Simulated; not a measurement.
Geometry relaxation of HCl

- system: HCl
- method: RKS PBE0-D4/def2-TZVP

Figures and captions count atoms from 1; the log counts them from 0 in places.

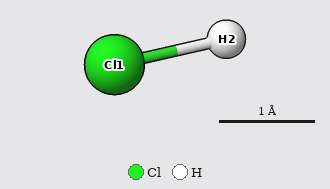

Fig. 1: The structure as given in the input (ball-and-stick view, seen at a tilt; atoms are numbered from 1 in the order of the input).

## The input
```yaml
crystal:
  periodic: [false, false, false]
  atoms:
    - {symbol: Cl, position_ang: [3.118962, -0.914602, 0.160469]}
    - {symbol: H, position_ang: [2.590234, 0.045301, 0.833000]}
basis:
  gaussian: {orbitals: def2-TZVP}
hamiltonian: {xc: pbe0, dispersion: d4}
relax: {f_tol: 0.005, max_steps: 200}
```

Machine: 4 CPU threads, shared host.

Launched with:
```bash
dft run in.yaml --threads 4 --pin off --events-out ev --progress --plain --max-ram 66560MiB --backend cpu
```

## Log
```
Functional definition: PBE0
  name "PBE0"
  cite "Adamo & Barone, J. Chem. Phys. 110, 6158 (1999) doi:10.1063/1.478522"
  cite "Perdew, Burke & Ernzerhof, Phys. Rev. Lett. 77, 3865 (1996) doi:10.1103/PhysRevLett.77.3865"
  parent pbe
  parameter a = 0.25
  parameter kappa = 0.804
  parameter beta = 0.06672455060314922
  exchange = (1 - a)*pbe_x(kappa = kappa, mu = beta*pi^2/3) + a*exact_x
  correlation = pbe_c(beta = beta)
312 factors; their error is unknown
mean field evaluation 1: about -12535.0587 eV, gradient 9.4e0 eV
mean field evaluation 2: about -12535.1390 eV, gradient 8.7e0 eV
mean field evaluation 4: about -12535.2771 eV, gradient 2.2e-1 eV
mean field evaluation 8: about -12535.3157 eV, gradient 5.7e-4 eV
mean field -12535.31568657 eV, -460.6643547392 hartree, gradient 4.2e-5 eV, S^2 0.000000; 0 other end points of the search recorded, 0 dependent functions left out
the calculation of the forces begins
reference -12535.31570195 eV, -460.6643553044 hartree; 9, 9 occupied and 34, 34 virtual orbitals, 312 factors
relax step   1: F+E_penalty+E_count = -12535.32026994 eV  Δ(F+E_penalty+E_count) = +0.000e0 eV  max|allowed force component| = 1.642e-1 eV/Å  Δτ_max = 0.0000 Å  (20 SCF iters, accepted)
these checks for a lower state are left out or cut short: starts, cluster_reference, orbital_swaps, neighbouring_geometries, increment
312 factors; their error is unknown
mean field evaluation 16: about -12535.3163 eV, gradient 9.5e-6 eV
mean field -12535.31633052 eV, -460.6643784040 hartree, gradient 9.9e-6 eV, S^2 0.000000; 0 other end points of the search recorded, 0 dependent functions left out
the calculation of the forces begins
reference -12535.31634588 eV, -460.6643789685 hartree; 9, 9 occupied and 34, 34 virtual orbitals, 312 factors
relax step   2: F+E_penalty+E_count = -12535.32091064 eV  Δ(F+E_penalty+E_count) = -6.407e-4 eV  max|allowed force component| = 6.700e-2 eV/Å  Δτ_max = 0.0021 Å  (25 SCF iters, accepted)
these checks for a lower state are left out or cut short: starts, cluster_reference, orbital_swaps, neighbouring_geometries, increment
312 factors; their error is unknown
mean field -12535.31645842 eV, -460.6643831041 hartree, gradient 1.0e-5 eV, S^2 0.000000; 0 other end points of the search recorded, 0 dependent functions left out
the calculation of the forces begins
reference -12535.31647376 eV, -460.6643836680 hartree; 9, 9 occupied and 34, 34 virtual orbitals, 312 factors
relax step   3: F+E_penalty+E_count = -12535.32103630 eV  Δ(F+E_penalty+E_count) = -1.257e-4 eV  max|allowed force component| = 7.631e-4 eV/Å  Δτ_max = 0.0014 Å  (25 SCF iters, accepted)
312 factors; their error is unknown
mean field evaluation 32: about -12535.1427 eV, gradient 8.7e0 eV
```

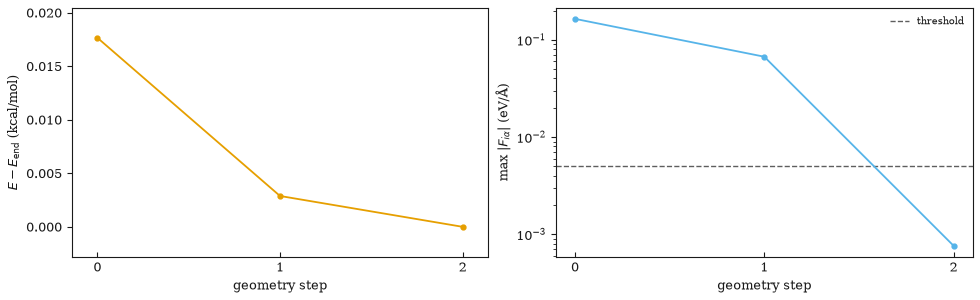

Fig. 2: Progress of the relaxation, step by step (the first geometry is step 0 here and step 1 in the log). Over 2 geometry steps the energy falls by 0.02 kcal/mol. The largest force component goes from 0.16 to 0.00076 eV/Å. No atom moves by more than 0.005 Å after the best rigid fit. Among the contacts that change: Cl1–H2 1.286 → 1.279 Å. (Atoms are counted from 1 in the order of the input.)

```
mean field -12535.31645842 eV, -460.6643831041 hartree, gradient 1.0e-5 eV, S^2 0.000000; 1 other end points of the search recorded, 0 dependent functions left out
the calculation of the forces begins
reference -12535.31647376 eV, -460.6643836680 hartree; 9, 9 occupied and 34, 34 virtual orbitals, 312 factors
Total energy: -12535.32105164 eV, -460.6645519021 hartree
Atom 0 at     3.117532    -0.912006     0.162288 Å, force     0.000420    -0.000763    -0.000535 eV/Å
Atom 1 at     2.591664     0.042705     0.831181 Å, force    -0.000420     0.000763     0.000535 eV/Å
Dipole moment:    -0.107986     0.196049     0.137356 e Å
```

## Trajectory as extended XYZ (Å, eV, eV/Å), 3 frames, from step=1 to step=3
```
2
Properties=species:S:1:pos:R:3:forces:R:3 step=1 energy=-12535.32027
Cl    3.1190   -0.9146    0.1605   -0.0905   0.1642   0.1151
H     2.5902    0.0453    0.8330    0.0905  -0.1642  -0.1151
2
Properties=species:S:1:pos:R:3:forces:R:3 step=2 energy=-12535.32091
Cl    3.1181   -0.9131    0.1615   -0.0369   0.0670   0.0469
H     2.5911    0.0438    0.8319    0.0369  -0.0670  -0.0469
2
Properties=species:S:1:pos:R:3:forces:R:3 step=3 energy=-12535.32104
Cl    3.1175   -0.9120    0.1623    0.0004  -0.0008  -0.0005
H     2.5917    0.0427    0.8312   -0.0004   0.0008   0.0005
```

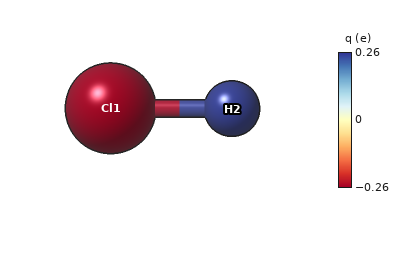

Fig. 3: Mulliken charges, as the colour of each atom (ball-and-stick view, seen on its broad side; atoms are numbered from 1 in the order of the input). By element: Cl −0.25 and H +0.25 e.

## Results in brief

- outcome: converged
- total energy: −12535.3211 eV
- mean-field energy: −12535.3165 eV
- dispersion energy: −0.0046 eV
- SCF solution under orbital rotations: stable
- largest force (length of the vector) at the end: 0.001 eV/Å
- dipole moment: 1.26 D
- wall time: 0.55 s (CPU time 1.4 s)
- peak memory: 0.8 GiB

Hardware used: 4 threads of AMD EPYC 7R13. The machine was shared with other jobs. The program was a development build.
